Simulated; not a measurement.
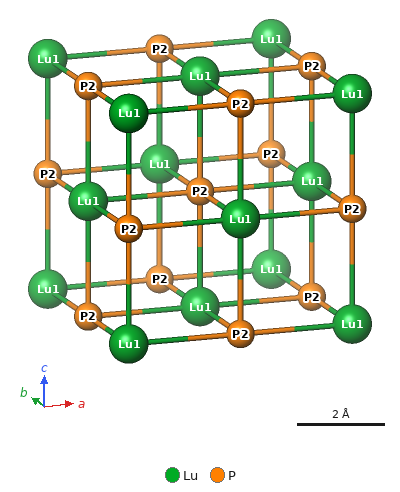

*The input geometry (ball-and-stick view of the cell 4 times as large as that of the calculation, set on its symmetry axes, seen slightly off an axis; atoms are numbered from 1 in the order of the input).*

Near neighbours in the crystal (not all of them lie inside the picture): Lu has 6 P at 2.76 Å; P has 6 Lu at 2.76 Å.

# Run report: LuP, geometry relaxation (part 1 of 2)

The run: geometry relaxation of LuP (Fm-3m, 2 atoms in the cell). Method and program: DFT LDA, scalar-relativistic, plane waves, PAW, no spin polarisation.

The structure derives from a Materials Project entry. Figures and captions count atoms from 1; the log counts them from 0 in places.

Input file
```yaml
crystal:
  lattice:
    - [0.0, 2.7618574834, 2.7618574834]
    - [2.7618574834, 0.0, 2.7618574834]
    - [2.7618574834, 2.7618574834, 0.0]
  atoms:
    - { symbol: Lu, position: [0.0, 0.0, 0.0] }
    - { symbol: P, position: [0.5, 0.5, 0.5] }
basis:
  ecutwfc: 420
kpoints:
  mp_grid: { grid: [14, 14, 14] }
hamiltonian:
  xc: lda
scf:
  occupations: { method: gaussian, width: 0.1 }
output:
  forces: true
  stress: true
  eigenvalues: true
  write_density: true
  write_potential: true
  elf: true
  volumetric_format: npy
relax:
  adjacent_minimum: "off"
  f_tol: 0.005
  max_steps: 80
  cell: { stress_tol: 0.05 }
```

Command:
```bash
dft run input.yaml --threads 1 --pin off --max-ram 2560MiB --backend cpu --events-out ev --progress --plain --runs-dir out
```

What the program printed
```
Engine: dft, aarch64-unknown-linux-gnu
Pseudopotentials: kind: paw
Pseudopotential: Lu, paw, valence charge 25, recommended cutoff 420 eV (normal), Lu.paw
Pseudopotential: P, paw, valence charge 5, recommended cutoff 420 eV (normal), P.paw
Functional definition: SPW92
  exchange = slater_x
  correlation = pw_c
Crystal: 2 atoms, lattice volume = 42.134 Å³
Basis set: ecut = 420 eV, 869 PW (Γ)
Bands: 19, of which v1, the nominal top of the filled ones, is band 15 counted from 1 (14 counted from 0)
Symmetry: 48 space group operations
Space group: Fm-3m (ITA 225), of the structure as read, at distance tolerance 3.5e-5 Å
k-points: 104 of 2744
Non-local potential: Lu, projectors of the file, l = 0: 3, l = 1: 2, l = 2: 2, l = 3: 3
Non-local potential: P, projectors of the file, l = 0: 2, l = 1: 2, l = 2: 2
PAW form: soft (Blöchl's): semilocal exchange-correlation on the pseudo side does not see the compensation charge
PAW frozen core: Lu, regenerated for the run's functional, and the local potential with it (the file was generated under x = pbe(κ = 0.804, μ = 0.2195149727645171), c = pbe(β = 0.06672455060314922))
PAW frozen core: P, regenerated for the run's functional, and the local potential with it (the file was generated under x = pbe(κ = 0.804, μ = 0.2195149727645171), c = pbe(β = 0.06672455060314922))
PAW one-centre angular grid: Lu, 590 points (default); XC on 64 Gauss nodes
PAW one-centre angular grid: P, 110 points (default); XC on 64 Gauss nodes
Initial density: superposition of atomic densities (neutral atoms: chi_scale 0, normalization atom), corrected by the library's trained network
Initial wavefunctions: pseudopotential atomic-orbital guess
Functional: x = slater, c = lda
SCF iter   1: F=—  HF=-15222.168882 eV  |F-HF|=—  |Δ(HF+E_count)|=         —  Δρ=4.70e-3  dr2=9.70e-3  ethr=1.77e-3  ⟨swp⟩=5.6  Hψ=11248  notcnv=0
preconditioner: auto → Kerker (q_TF=auto, 2.578 Å⁻¹)  [metal: Δε(μ)=0.057 eV  Ē_g=12.925 eV  σ=0.100 eV  W_gap=0.31  n_scr=14 (ndim 8)  ℏωp=30.3 eV  f_vac=0.000  D(μ)=0.29/eV (n_scr^D=0)]
SCF iter   2: F=—  HF=-15222.165821 eV  |F-HF|=—  |Δ(HF+E_count)|=   3.06e-3  Δρ=2.89e-3  dr2=3.22e-3  ethr=3.23e-5  ⟨swp⟩=2.2  Hψ=4501  notcnv=0
SCF iter   3: F=—  HF=-15222.165461 eV  |F-HF|=—  |Δ(HF+E_count)|=   3.60e-4  Δρ=1.55e-3  dr2=1.11e-3  ethr=1.07e-5  ⟨swp⟩=3.0  Hψ=4221  notcnv=0
SCF iter   4: F=—  HF=-15222.164775 eV  |F-HF|=—  |Δ(HF+E_count)|=   6.86e-4  Δρ=3.74e-4  dr2=3.99e-5  ethr=3.71e-6  ⟨swp⟩=2.9  Hψ=4267  notcnv=0
SCF iter   5: F=—  HF=-15222.164785 eV  |F-HF|=—  |Δ(HF+E_count)|=   9.85e-6  Δρ=7.40e-5  dr2=1.99e-6  ethr=1.33e-7  ⟨swp⟩=2.2  Hψ=3511  notcnv=0
SCF iter   6: F=—  HF=-15222.164781 eV  |F-HF|=—  |Δ(HF+E_count)|=   4.09e-6  Δρ=2.00e-5  dr2=1.78e-7  ethr=6.62e-9  ⟨swp⟩=3.0  Hψ=4281  notcnv=0
SCF iter   7: F=-15222.164781 eV  HF=-15222.164781 eV  |F-HF|=4.79e-8  |Δ(HF+E_count)|=   3.48e-8  Δρ=1.32e-5  dr2=5.78e-8  ethr=3.33e-10  ⟨swp⟩=14.5  Hψ=22910  notcnv=0
SCF 1 converged in 7 iterations: F = -15222.164781 eV  dr2 = 5.78e-8
  Residual-converged pass: ⟨swp⟩=1.0  Hψ=2396  notcnv=0  max |occ|·‖R‖ = 7.1e-9 eV (tolerance 1.0e-8 eV)  dr2=5.78e-8  dr2_onsite=1.61e-8  max |Δocc| = 2.4e-11
  greatest PAW one-centre occupation: 0.998 electrons in one spin orbital (limit 2), on the Lu atom at site 0 (counted from 0), in its partial waves of l = 0
relax step   1: F+E_penalty+E_count = -15222.16478121 eV  Δ(F+E_penalty+E_count) = +0.000e0 eV  max|allowed force component| = 2.051e-29 eV/Å  Δτ_max = 0.0000 Å  P = -6.412 GPa  Ω = 42.134 Å³  (7 SCF iters, dr2 threshold 1.00e-7 eV, accepted)
Crystal: 2 atoms, lattice volume = 36.490 Å³
Basis set: ecut = 420 eV, 725 PW (Γ)
Initial density: handed on by an earlier stage of this run
Initial wavefunctions: those handed on with the density
iter 1 solved again at ethr=3.43e-5 eV; its pass at ethr=3.10e-3 eV (dr2=1.03e-2 eV) is discarded
SCF iter   1: F=—  HF=-15222.172026 eV  |F-HF|=—  |Δ(HF+E_count)|=         —  Δρ=7.60e-3  dr2=9.21e-3  ethr=3.43e-5  ⟨swp⟩=2.1  Hψ=17002  notcnv=0
preconditioner: auto → Kerker (q_TF=auto, 2.641 Å⁻¹)  [metal: Δε(μ)=0.050 eV  Ē_g=13.004 eV  σ=0.100 eV  W_gap=0.27  n_scr=14 (ndim 8)  ℏωp=32.5 eV  f_vac=0.000  D(μ)=0.33/eV (n_scr^D=0)]
SCF iter   2: F=—  HF=-15222.168524 eV  |F-HF|=—  |Δ(HF+E_count)|=   3.50e-3  Δρ=2.66e-3  dr2=3.67e-3  ethr=3.07e-5  ⟨swp⟩=3.0  Hψ=4399  notcnv=0
SCF iter   3: F=—  HF=-15222.166381 eV  |F-HF|=—  |Δ(HF+E_count)|=   2.14e-3  Δρ=2.75e-3  dr2=1.88e-3  ethr=1.22e-5  ⟨swp⟩=3.0  Hψ=5145  notcnv=0
SCF iter   4: F=—  HF=-15222.165508 eV  |F-HF|=—  |Δ(HF+E_count)|=   8.73e-4  Δρ=6.80e-4  dr2=2.38e-4  ethr=6.25e-6  ⟨swp⟩=2.3  Hψ=3474  notcnv=0
SCF iter   5: F=—  HF=-15222.165418 eV  |F-HF|=—  |Δ(HF+E_count)|=   9.06e-5  Δρ=1.78e-4  dr2=6.89e-6  ethr=7.93e-7  ⟨swp⟩=2.0  Hψ=3470  notcnv=0
SCF iter   6: F=—  HF=-15222.165423 eV  |F-HF|=—  |Δ(HF+E_count)|=   5.88e-6  Δρ=5.31e-5  dr2=1.05e-6  ethr=2.30e-8  ⟨swp⟩=2.3  Hψ=3649  notcnv=0
SCF iter   7: F=—  HF=-15222.165422 eV  |F-HF|=—  |Δ(HF+E_count)|=   1.01e-6  Δρ=1.68e-5  dr2=8.05e-8  ethr=6.67e-10  ⟨swp⟩=15.8  Hψ=24821  notcnv=0
SCF iter   8: F=-15222.165422 eV  HF=-15222.165422 eV  |F-HF|=8.46e-9  |Δ(HF+E_count)|=   4.95e-8  Δρ=4.47e-6  dr2=4.82e-9  ethr=2.68e-10  ⟨swp⟩=10.5  Hψ=15840  notcnv=0
SCF 2 converged in 8 iterations: F = -15222.165422 eV  dr2 = 4.82e-9
relax step   2: F+E_penalty+E_count = -15222.16542248 eV  Δ(F+E_penalty+E_count) = -6.413e-4 eV  max|allowed force component| = 4.569e-30 eV/Å  Δτ_max = 0.0000 Å  P = +8.122 GPa  Ω = 36.490 Å³  energy of the carried Pulay correction = +1.756e-3 eV  (8 SCF iters, dr2 threshold 2.00e-7 eV, rejected (line search))
Crystal: 2 atoms, lattice volume = 39.443 Å³
Basis set: ecut = 420 eV, 749 PW (Γ)
iter 1 solved again at ethr=1.19e-5 eV; its pass at ethr=3.10e-3 eV (dr2=3.57e-3 eV) is discarded
SCF iter   1: F=—  HF=-15222.230320 eV  |F-HF|=—  |Δ(HF+E_count)|=         —  Δρ=4.47e-3  dr2=3.54e-3  ethr=1.19e-5  ⟨swp⟩=2.2  Hψ=16424  notcnv=0
preconditioner: auto → Kerker (q_TF=auto, 2.607 Å⁻¹)  [metal: Δε(μ)=0.062 eV  Ē_g=13.026 eV  σ=0.100 eV  W_gap=0.32  n_scr=14 (ndim 8)  ℏωp=31.3 eV  f_vac=0.000  D(μ)=0.32/eV (n_scr^D=0)]
SCF iter   2: F=—  HF=-15222.228952 eV  |F-HF|=—  |Δ(HF+E_count)|=   1.37e-3  Δρ=1.39e-3  dr2=1.03e-3  ethr=1.18e-5  ⟨swp⟩=3.1  Hψ=3987  notcnv=0
SCF iter   3: F=—  HF=-15222.228221 eV  |F-HF|=—  |Δ(HF+E_count)|=   7.31e-4  Δρ=1.55e-3  dr2=6.17e-4  ethr=3.43e-6  ⟨swp⟩=3.3  Hψ=4407  notcnv=0
SCF iter   4: F=—  HF=-15222.227954 eV  |F-HF|=—  |Δ(HF+E_count)|=   2.67e-4  Δρ=4.13e-4  dr2=8.98e-5  ethr=2.06e-6  ⟨swp⟩=2.4  Hψ=3156  notcnv=0
SCF iter   5: F=—  HF=-15222.227924 eV  |F-HF|=—  |Δ(HF+E_count)|=   2.99e-5  Δρ=5.98e-5  dr2=1.83e-6  ethr=2.99e-7  ⟨swp⟩=2.0  Hψ=3532  notcnv=0
SCF iter   6: F=—  HF=-15222.227926 eV  |F-HF|=—  |Δ(HF+E_count)|=   1.88e-6  Δρ=2.34e-5  dr2=2.29e-7  ethr=6.09e-9  ⟨swp⟩=2.9  Hψ=3899  notcnv=0
SCF iter   7: F=—  HF=-15222.227926 eV  |F-HF|=—  |Δ(HF+E_count)|=   1.79e-7  Δρ=7.63e-6  dr2=1.42e-8  ethr=7.63e-10  ⟨swp⟩=3.5  Hψ=4753  notcnv=0
SCF iter   8: F=—  HF=-15222.227926 eV  |F-HF|=—  |Δ(HF+E_count)|=   9.66e-9  Δρ=1.79e-6  dr2=8.64e-10  ethr=4.73e-11  ⟨swp⟩=2.5  Hψ=3584  notcnv=0
SCF iter   9: F=—  HF=-15222.227926 eV  |F-HF|=—  |Δ(HF+E_count)|=  2.31e-10  Δρ=3.59e-7  dr2=3.53e-11  ethr=2.88e-12  ⟨swp⟩=3.3  Hψ=4465  notcnv=0
SCF iter  10: F=-15222.227926 eV  HF=-15222.227926 eV  |F-HF|=0.00e0  |Δ(HF+E_count)|=  9.09e-12  Δρ=5.93e-8  dr2=7.73e-13  ethr=1.00e-12  ⟨swp⟩=9.0  Hψ=14498  notcnv=0
SCF 3 converged in 10 iterations: F = -15222.227926 eV  dr2 = 7.73e-13
relax step   3: F+E_penalty+E_count = -15222.22792606 eV  Δ(F+E_penalty+E_count) = -6.314e-2 eV  max|allowed force component| = 1.175e-30 eV/Å  Δτ_max = 0.0000 Å  P = -0.706 GPa  Ω = 39.443 Å³  energy of the carried Pulay correction = +8.070e-4 eV  (10 SCF iters, accepted)
Crystal: 2 atoms, lattice volume = 39.178 Å³
iter 1 solved again at ethr=8.51e-8 eV; its pass at ethr=3.10e-3 eV (dr2=2.55e-5 eV) is discarded
SCF iter   1: F=—  HF=-15222.228642 eV  |F-HF|=—  |Δ(HF+E_count)|=         —  Δρ=3.49e-4  dr2=2.20e-5  ethr=8.51e-8  ⟨swp⟩=3.3  Hψ=14629  notcnv=0
preconditioner: auto → Kerker (q_TF=auto, 2.610 Å⁻¹)  [metal: Δε(μ)=0.051 eV  Ē_g=12.969 eV  σ=0.100 eV  W_gap=0.26  n_scr=14 (ndim 8)  ℏωp=31.4 eV  f_vac=0.000  D(μ)=0.32/eV (n_scr^D=0)]
SCF iter   2: F=—  HF=-15222.228633 eV  |F-HF|=—  |Δ(HF+E_count)|=   8.92e-6  Δρ=1.24e-4  dr2=8.19e-6  ethr=7.32e-8  ⟨swp⟩=3.7  Hψ=4569  notcnv=0
SCF iter   3: F=—  HF=-15222.228628 eV  |F-HF|=—  |Δ(HF+E_count)|=   4.21e-6  Δρ=1.25e-4  dr2=4.39e-6  ethr=2.73e-8  ⟨swp⟩=3.3  Hψ=4366  notcnv=0
SCF iter   4: F=—  HF=-15222.228627 eV  |F-HF|=—  |Δ(HF+E_count)|=   1.87e-6  Δρ=3.88e-5  dr2=7.77e-7  ethr=1.46e-8  ⟨swp⟩=2.5  Hψ=3498  notcnv=0
SCF iter   5: F=-15222.228626 eV  HF=-15222.228626 eV  |F-HF|=1.79e-9  |Δ(HF+E_count)|=   3.01e-7  Δρ=1.21e-5  dr2=3.23e-8  ethr=6.67e-10  ⟨swp⟩=12.0  Hψ=21606  notcnv=0
SCF 4 converged in 5 iterations: F = -15222.228626 eV  dr2 = 3.23e-8
relax step   4: F+E_penalty+E_count = -15222.22862621 eV  Δ(F+E_penalty+E_count) = -7.001e-4 eV  max|allowed force component| = 3.287e-30 eV/Å  Δτ_max = 0.0000 Å  P = -0.037 GPa  Ω = 39.178 Å³  energy of the carried Pulay correction = +8.895e-4 eV  (5 SCF iters, dr2 threshold 2.00e-7 eV, accepted)
Initial wavefunctions: pseudopotential atomic-orbital guess (no wavefunctions were taken with the density)
iter 1 solved again at ethr=1.58e-8 eV; its pass at ethr=3.10e-3 eV (dr2=4.75e-6 eV) is discarded
SCF iter   1: F=—  HF=-15222.227926 eV  |F-HF|=—  |Δ(HF+E_count)|=         —  Δρ=7.49e-5  dr2=3.42e-7  ethr=1.58e-8  ⟨swp⟩=5.7  Hψ=20749  notcnv=0
preconditioner: auto → Kerker (q_TF=auto, 2.610 Å⁻¹)  [metal: Δε(μ)=0.051 eV  Ē_g=12.973 eV  σ=0.100 eV  W_gap=0.26  n_scr=14 (ndim 8)  ℏωp=31.4 eV  f_vac=0.000  D(μ)=0.32/eV (n_scr^D=0)]
SCF iter   2: F=—  HF=-15222.227927 eV  |F-HF|=—  |Δ(HF+E_count)|=   6.76e-7  Δρ=5.81e-5  dr2=5.80e-7  ethr=1.14e-9  ⟨swp⟩=3.0  Hψ=4722  notcnv=0
SCF iter   3: F=—  HF=-15222.227927 eV  |F-HF|=—  |Δ(HF+E_count)|=   1.36e-7  Δρ=2.99e-5  dr2=8.26e-8  ethr=1.14e-9  ⟨swp⟩=3.2  Hψ=4098  notcnv=0
SCF iter   4: F=—  HF=-15222.227927 eV  |F-HF|=—  |Δ(HF+E_count)|=   9.20e-9  Δρ=9.06e-6  dr2=8.53e-9  ethr=2.75e-10  ⟨swp⟩=2.1  Hψ=2997  notcnv=0
SCF iter   5: F=—  HF=-15222.227927 eV  |F-HF|=—  |Δ(HF+E_count)|=   2.67e-9  Δρ=1.83e-6  dr2=4.04e-10  ethr=2.84e-11  ⟨swp⟩=2.6  Hψ=3654  notcnv=0
SCF iter   6: F=—  HF=-15222.227927 eV  |F-HF|=—  |Δ(HF+E_count)|=  2.09e-10  Δρ=5.04e-7  dr2=5.62e-11  ethr=1.35e-12  ⟨swp⟩=2.3  Hψ=3559  notcnv=0
SCF iter   7: F=-15222.227927 eV  HF=-15222.227927 eV  |F-HF|=5.46e-12  |Δ(HF+E_count)|=  1.82e-12  Δρ=1.38e-7  dr2=7.14e-12  ethr=1.00e-12  ⟨swp⟩=8.4  Hψ=13176  notcnv=0
SCF 5 converged in 7 iterations: F = -15222.227927 eV  dr2 = 7.14e-12
relax step   5: F+E_penalty+E_count = -15222.22792702 eV  Δ(F+E_penalty+E_count) = +6.992e-4 eV  max|allowed force component| = 2.367e-30 eV/Å  Δτ_max = 0.0000 Å  P = -0.055 GPa  Ω = 39.178 Å³  stress off target by 5.54e-2 GPa  SCF on the basis re-selected at this cell (its energy is not comparable with the rows above)  (7 SCF iters)
basis re-selected at this cell: Δ(F+E_penalty+E_count) = +6.992e-4 eV, ΔP = -0.018 GPa vs the last step (what re-selecting the basis moved, of the pressure what is left beyond the Pulay correction that the steps carried, after the strain that the cell walked since its last selection, with what the two solves' SCF thresholds leave and, on support functions, any second-order correction that the steps lacked; it is no measure of the basis error at this ecutwfc). This SCF's stress stands 5.54e-2 GPa from its target on what of the cell is left free (relax.cell.stress_tol is 5.00e-2 GPa) and its largest allowed force component is 2.37e-30 eV/Å (relax.f_tol is 5.00e-3 eV/Å): not within both, so this SCF does not close the relaxation
Crystal: 2 atoms, lattice volume = 39.157 Å³
iter 1 solved again at ethr=5.48e-10 eV; its pass at ethr=3.10e-3 eV (dr2=1.65e-7 eV) is discarded
SCF iter   1: F=—  HF=-15222.227938 eV  |F-HF|=—  |Δ(HF+E_count)|=         —  Δρ=2.82e-5  dr2=1.43e-7  ethr=5.48e-10  ⟨swp⟩=3.2  Hψ=14386  notcnv=0
preconditioner: auto → Kerker (q_TF=auto, 2.610 Å⁻¹)  [metal: Δε(μ)=0.050 eV  Ē_g=12.973 eV  σ=0.100 eV  W_gap=0.26  n_scr=14 (ndim 8)  ℏωp=31.4 eV  f_vac=0.000  D(μ)=0.32/eV (n_scr^D=0)]
SCF iter   2: F=—  HF=-15222.227938 eV  |F-HF|=—  |Δ(HF+E_count)|=   5.68e-8  Δρ=9.84e-6  dr2=5.25e-8  ethr=4.75e-10  ⟨swp⟩=3.6  Hψ=4265  notcnv=0
SCF iter   3: F=—  HF=-15222.227938 eV  |F-HF|=—  |Δ(HF+E_count)|=   2.80e-8  Δρ=1.01e-5  dr2=2.85e-8  ethr=1.75e-10  ⟨swp⟩=3.0  Hψ=4338  notcnv=0
SCF iter   4: F=-15222.227937 eV  HF=-15222.227937 eV  |F-HF|=2.31e-9  |Δ(HF+E_count)|=   1.22e-8  Δρ=2.99e-6  dr2=4.66e-9  ethr=2.56e-11  ⟨swp⟩=8.8  Hψ=17099  notcnv=0
SCF 6 converged in 4 iterations: F = -15222.227937 eV  dr2 = 4.66e-9
relax step   6: F+E_penalty+E_count = -15222.22793749 eV  Δ(F+E_penalty+E_count) = -1.047e-5 eV  max|allowed force component| = 2.203e-29 eV/Å  Δτ_max = 0.0000 Å  P = -0.002 GPa  Ω = 39.157 Å³  energy of the carried Pulay correction = +6.739e-6 eV  (4 SCF iters, dr2 threshold 7.68e-9 eV, accepted)
iter 1 solved again at ethr=1.58e-8 eV; its pass at ethr=3.10e-3 eV (dr2=4.75e-6 eV) is discarded
```

Cost: the LDA cell relaxation behind this (2 atoms in its input) took 78 s of wall time on one thread of Arm Neoverse N1, with a peak memory of 0.38 GiB. The host was shared, and the program was a development build.
